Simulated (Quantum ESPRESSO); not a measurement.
**Band-structure run, with input and output: BAs (part 1 of 2)**

- system: BAs (Pm-3m, 2 atoms in the cell)
- method: Kohn-Sham DFT of a periodic cell, PBE, SG15 PBE 1.2, no spin polarisation (Quantum ESPRESSO 7.5)

The structure was made by swapping elements on the sites of another compound; it need not be a known phase.

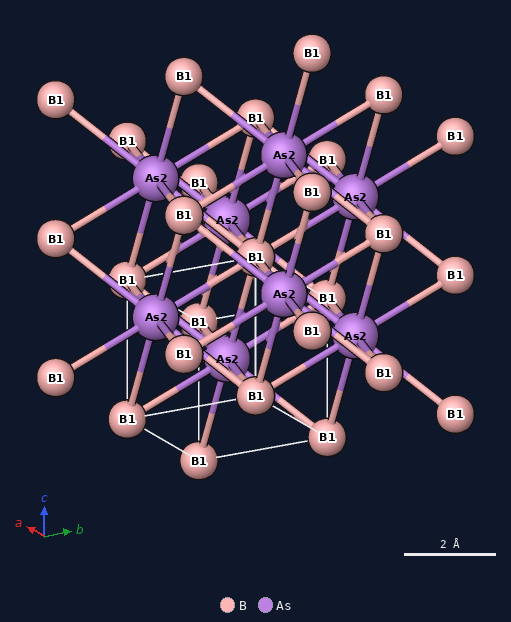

**Figure 1.** The structure as given in the input (ball-and-stick view of the cell of the calculation, repeated 2 × 2 × 2, seen at an oblique angle; atoms are numbered from 1 in the order of the input).

### Input file
```
&CONTROL
  calculation = 'scf'
  prefix = 'pwscf'
  outdir = './tmp'
  pseudo_dir = './pseudo'
  tprnfor = .true.
  tstress = .true.
  disk_io = 'low'
/
&SYSTEM
  ibrav = 0
  nat = 2
  ntyp = 2
  ecutwfc = 70
  nbnd = 9
  occupations = 'smearing'
  smearing = 'fd'
  degauss = 0.00367493
/
&ELECTRONS
  conv_thr = 4d-10
  electron_maxstep = 120
  mixing_beta = 0.5
/
ATOMIC_SPECIES
B     10.8100 B_ONCV_PBE-1.2.upf
As    74.9216 As_ONCV_PBE-1.2.upf
CELL_PARAMETERS bohr
   6.1149024813    0.0000000000    0.0000000000
   0.0000000000    6.1149024813    0.0000000000
   0.0000000000    0.0000000000    6.1149024813
ATOMIC_POSITIONS bohr
B      0.0000000000    0.0000000000    0.0000000000
As     3.0574512407    3.0574512407    3.0574512407
K_POINTS automatic
8 8 8 0 0 0
```

### File pp_density.in
```
&INPUTPP
  prefix = 'pwscf'
  outdir = './tmp'
  filplot = 'density.dat'
  plot_num = 0
/
&PLOT
  nfile = 1
  filepp(1) = 'density.dat'
  iflag = 3
  output_format = 6
  fileout = 'density.cube'
/
```

### File pp_potential.in
```
&INPUTPP
  prefix = 'pwscf'
  outdir = './tmp'
  filplot = 'potential.dat'
  plot_num = 11
/
&PLOT
  nfile = 1
  filepp(1) = 'potential.dat'
  iflag = 3
  output_format = 6
  fileout = 'potential.cube'
/
```

### File pp_elf.in
```
&INPUTPP
  prefix = 'pwscf'
  outdir = './tmp'
  filplot = 'elf.dat'
  plot_num = 8
/
&PLOT
  nfile = 1
  filepp(1) = 'elf.dat'
  iflag = 3
  output_format = 6
  fileout = 'elf.cube'
/
```

### File bands.in
```
&CONTROL
  calculation = 'bands'
  prefix = 'pwscf'
  outdir = './tmp'
  pseudo_dir = './pseudo'
  disk_io = 'low'
  verbosity = 'high'
/
&SYSTEM
  ibrav = 0
  nat = 2
  ntyp = 2
  ecutwfc = 70
  nbnd = 9
  occupations = 'smearing'
  smearing = 'fd'
  degauss = 0.00367493
/
&ELECTRONS
  conv_thr = 1d-08
  electron_maxstep = 120
  mixing_beta = 0.5
  diago_full_acc = .true.
/
ATOMIC_SPECIES
B     10.8100 B_ONCV_PBE-1.2.upf
As    74.9216 As_ONCV_PBE-1.2.upf
CELL_PARAMETERS bohr
   6.1149024813    0.0000000000    0.0000000000
   0.0000000000    6.1149024813    0.0000000000
   0.0000000000    0.0000000000    6.1149024813
ATOMIC_POSITIONS bohr
B      0.0000000000    0.0000000000    0.0000000000
As     3.0574512407    3.0574512407    3.0574512407
K_POINTS crystal
60
 0.0000000000  0.0000000000  0.0000000000 1
 0.0000000000  0.0714285714  0.0000000000 1
 0.0000000000  0.1428571429  0.0000000000 1
 0.0000000000  0.2142857143  0.0000000000 1
 0.0000000000  0.2857142857  0.0000000000 1
 0.0000000000  0.3571428571  0.0000000000 1
 0.0000000000  0.4285714286  0.0000000000 1
 0.0000000000  0.5000000000  0.0000000000 1
 0.0714285714  0.5000000000  0.0000000000 1
 0.1428571429  0.5000000000  0.0000000000 1
 0.2142857143  0.5000000000  0.0000000000 1
 0.2857142857  0.5000000000  0.0000000000 1
 0.3571428571  0.5000000000  0.0000000000 1
 0.4285714286  0.5000000000  0.0000000000 1
 0.5000000000  0.5000000000  0.0000000000 1
 0.4545454545  0.4545454545  0.0000000000 1
 0.4090909091  0.4090909091  0.0000000000 1
 0.3636363636  0.3636363636  0.0000000000 1
 0.3181818182  0.3181818182  0.0000000000 1
 0.2727272727  0.2727272727  0.0000000000 1
 0.2272727273  0.2272727273  0.0000000000 1
 0.1818181818  0.1818181818  0.0000000000 1
 0.1363636364  0.1363636364  0.0000000000 1
 0.0909090909  0.0909090909  0.0000000000 1
 0.0454545455  0.0454545455  0.0000000000 1
 0.0000000000  0.0000000000  0.0000000000 1
 0.0357142857  0.0357142857  0.0357142857 1
 0.0714285714  0.0714285714  0.0714285714 1
 0.1071428571  0.1071428571  0.1071428571 1
 0.1428571429  0.1428571429  0.1428571429 1
 0.1785714286  0.1785714286  0.1785714286 1
 0.2142857143  0.2142857143  0.2142857143 1
 0.2500000000  0.2500000000  0.2500000000 1
 0.2857142857  0.2857142857  0.2857142857 1
 0.3214285714  0.3214285714  0.3214285714 1
 0.3571428571  0.3571428571  0.3571428571 1
 0.3928571429  0.3928571429  0.3928571429 1
 0.4285714286  0.4285714286  0.4285714286 1
 0.4642857143  0.4642857143  0.4642857143 1
 0.5000000000  0.5000000000  0.5000000000 1
 0.4545454545  0.5000000000  0.4545454545 1
 0.4090909091  0.5000000000  0.4090909091 1
 0.3636363636  0.5000000000  0.3636363636 1
 0.3181818182  0.5000000000  0.3181818182 1
 0.2727272727  0.5000000000  0.2727272727 1
 0.2272727273  0.5000000000  0.2272727273 1
 0.1818181818  0.5000000000  0.1818181818 1
 0.1363636364  0.5000000000  0.1363636364 1
 0.0909090909  0.5000000000  0.0909090909 1
 0.0454545455  0.5000000000  0.0454545455 1
 0.0000000000  0.5000000000  0.0000000000 1
 0.5000000000  0.5000000000  0.0000000000 1
 0.5000000000  0.5000000000  0.0625000000 1
 0.5000000000  0.5000000000  0.1250000000 1
 0.5000000000  0.5000000000  0.1875000000 1
 0.5000000000  0.5000000000  0.2500000000 1
 0.5000000000  0.5000000000  0.3125000000 1
 0.5000000000  0.5000000000  0.3750000000 1
 0.5000000000  0.5000000000  0.4375000000 1
 0.5000000000  0.5000000000  0.5000000000 1
```

Machine: 1 thread of Intel Xeon (Granite Rapids), 12 GiB of memory available, shared host.

Command:
```bash
OMP_NUM_THREADS=1 pw.x -in pw.in > pw.out
OMP_NUM_THREADS=1 pp.x -in pp_density.in > pp_density.out
OMP_NUM_THREADS=1 pp.x -in pp_potential.in > pp_potential.out
OMP_NUM_THREADS=1 pp.x -in pp_elf.in > pp_elf.out
OMP_NUM_THREADS=1 pw.x -in bands.in > bands.out
```

### Output
```
This program is part of the open-source Quantum ESPRESSO suite
     for quantum simulation of materials; please cite
         "P. Giannozzi et al., J. Phys.:Condens. Matter 21 395502 (2009);
         "P. Giannozzi et al., J. Phys.:Condens. Matter 29 465901 (2017);
         "P. Giannozzi et al., J. Chem. Phys. 152 154105 (2020);
          URL
     in publications or presentations arising from this work. More details at

     Message from routine setup:
     using ibrav=0 with symmetry is DISCOURAGED, use correct ibrav instead

     G-vector sticks info
     --------------------
     sticks:   dense  smooth     PW     G-vecs:    dense   smooth      PW
     Sum         845     845    253                18037    18037    3071

     Using Slab Decomposition

     bravais-lattice index     =            0
     lattice parameter (alat)  =       6.1149  a.u.
     unit-cell volume          =     228.6486 (a.u.)^3
     number of atoms/cell      =            2
     number of atomic types    =            2
     number of electrons       =         8.00
     number of Kohn-Sham states=            9
     kinetic-energy cutoff     =      70.0000  Ry
     charge density cutoff     =     280.0000  Ry
     scf convergence threshold =      4.0E-10
     mixing beta               =       0.5000
     number of iterations used =            8  plain     mixing
     Exchange-correlation= PBE
                           (   1   4   3   4   0   0   0)

     celldm(1)=   6.114902  celldm(2)=   0.000000  celldm(3)=   0.000000
     celldm(4)=   0.000000  celldm(5)=   0.000000  celldm(6)=   0.000000

     crystal axes: (cart. coord. in units of alat)
               a(1) = (   1.000000   0.000000   0.000000 )
               a(2) = (   0.000000   1.000000   0.000000 )
               a(3) = (   0.000000   0.000000   1.000000 )

     reciprocal axes: (cart. coord. in units 2 pi/alat)
               b(1) = (  1.000000  0.000000  0.000000 )
               b(2) = (  0.000000  1.000000  0.000000 )
               b(3) = (  0.000000  0.000000  1.000000 )

     PseudoPot. # 1 for B  read from file:
     B_ONCV_PBE-1.2.upf
     Pseudo is Norm-conserving, Zval =  3.0
     Generated using ONCVPSP code by D. R. Hamann
     Using radial grid of  602 points,  4 beta functions with:
                l(1) =   0
                l(2) =   0
                l(3) =   1
                l(4) =   1

     PseudoPot. # 2 for As read from file:
     As_ONCV_PBE-1.2.upf
     Pseudo is Norm-conserving, Zval =  5.0
     Generated using ONCVPSP code by D. R. Hamann
     Using radial grid of  602 points,  6 beta functions with:
                l(1) =   0
                l(2) =   0
                l(3) =   1
                l(4) =   1
                l(5) =   2
                l(6) =   2

     atomic species   valence    mass     pseudopotential
     B                 3.00    10.81000     B ( 1.00)
     As                5.00    74.92160     As( 1.00)

     48 Sym. Ops., with inversion, found

   Cartesian axes

     site n.     atom                  positions (alat units)
         1        B      tau(   1) = (   0.0000000   0.0000000   0.0000000  )
         2        As     tau(   2) = (   0.5000000   0.5000000   0.5000000  )

     number of k points=    35  Fermi-Dirac smearing, width (Ry)=  0.0037
                       cart. coord. in units 2pi/alat
        k(    1) = (   0.0000000   0.0000000   0.0000000), wk =   0.0039062
        k(    2) = (   0.0000000   0.0000000   0.1250000), wk =   0.0234375
        k(    3) = (   0.0000000   0.0000000   0.2500000), wk =   0.0234375
        k(    4) = (   0.0000000   0.0000000   0.3750000), wk =   0.0234375
        k(    5) = (   0.0000000   0.0000000  -0.5000000), wk =   0.0117188
        k(    6) = (   0.0000000   0.1250000   0.1250000), wk =   0.0468750
        k(    7) = (   0.0000000   0.1250000   0.2500000), wk =   0.0937500
        k(    8) = (   0.0000000   0.1250000   0.3750000), wk =   0.0937500
        k(    9) = (   0.0000000   0.1250000  -0.5000000), wk =   0.0468750
        k(   10) = (   0.0000000   0.2500000   0.2500000), wk =   0.0468750
        k(   11) = (   0.0000000   0.2500000   0.3750000), wk =   0.0937500
        k(   12) = (   0.0000000   0.2500000  -0.5000000), wk =   0.0468750
        k(   13) = (   0.0000000   0.3750000   0.3750000), wk =   0.0468750
        k(   14) = (   0.0000000   0.3750000  -0.5000000), wk =   0.0468750
        k(   15) = (   0.0000000  -0.5000000  -0.5000000), wk =   0.0117188
        k(   16) = (   0.1250000   0.1250000   0.1250000), wk =   0.0312500
        k(   17) = (   0.1250000   0.1250000   0.2500000), wk =   0.0937500
        k(   18) = (   0.1250000   0.1250000   0.3750000), wk =   0.0937500
        k(   19) = (   0.1250000   0.1250000  -0.5000000), wk =   0.0468750
        k(   20) = (   0.1250000   0.2500000   0.2500000), wk =   0.0937500
        k(   21) = (   0.1250000   0.2500000   0.3750000), wk =   0.1875000
        k(   22) = (   0.1250000   0.2500000  -0.5000000), wk =   0.0937500
        k(   23) = (   0.1250000   0.3750000   0.3750000), wk =   0.0937500
        k(   24) = (   0.1250000   0.3750000  -0.5000000), wk =   0.0937500
        k(   25) = (   0.1250000  -0.5000000  -0.5000000), wk =   0.0234375
        k(   26) = (   0.2500000   0.2500000   0.2500000), wk =   0.0312500
        k(   27) = (   0.2500000   0.2500000   0.3750000), wk =   0.0937500
        k(   28) = (   0.2500000   0.2500000  -0.5000000), wk =   0.0468750
        k(   29) = (   0.2500000   0.3750000   0.3750000), wk =   0.0937500
        k(   30) = (   0.2500000   0.3750000  -0.5000000), wk =   0.0937500
        k(   31) = (   0.2500000  -0.5000000  -0.5000000), wk =   0.0234375
        k(   32) = (   0.3750000   0.3750000   0.3750000), wk =   0.0312500
        k(   33) = (   0.3750000   0.3750000  -0.5000000), wk =   0.0468750
        k(   34) = (   0.3750000  -0.5000000  -0.5000000), wk =   0.0234375
        k(   35) = (  -0.5000000  -0.5000000  -0.5000000), wk =   0.0039062

     Dense  grid:    18037 G-vectors     FFT dimensions: (  36,  36,  36)

     Initial potential from superposition of free atoms

     starting charge       7.9509, renormalised to       8.0000
     Starting wfcs are random

     Self-consistent Calculation

     iteration #  1     ecut=    70.00 Ry     beta= 0.50
     Davidson diagonalization with overlap
     ethr =  1.00E-02,  avg # of iterations =  8.0

     Threshold (ethr) on eigenvalues was too large:
     Diagonalizing with lowered threshold

     Davidson diagonalization with overlap
     ethr =  2.39E-04,  avg # of iterations =  3.0

     total energy              =     -18.08305216 Ry
     estimated scf accuracy    <       0.01933513 Ry

     iteration #  2     ecut=    70.00 Ry     beta= 0.50
     Davidson diagonalization with overlap
     ethr =  2.42E-04,  avg # of iterations =  1.5

     total energy              =     -18.08730135 Ry
     estimated scf accuracy    <       0.00332309 Ry

     iteration #  3     ecut=    70.00 Ry     beta= 0.50
     Davidson diagonalization with overlap
     ethr =  4.15E-05,  avg # of iterations =  3.3

     total energy              =     -18.08782468 Ry
     estimated scf accuracy    <       0.00027007 Ry
```

Cost: the PBE band structure behind this (2 atoms in its input) took 13 s of wall time on one thread of Intel Xeon 6975P-C (Granite Rapids). The machine was shared, so the time is rough.
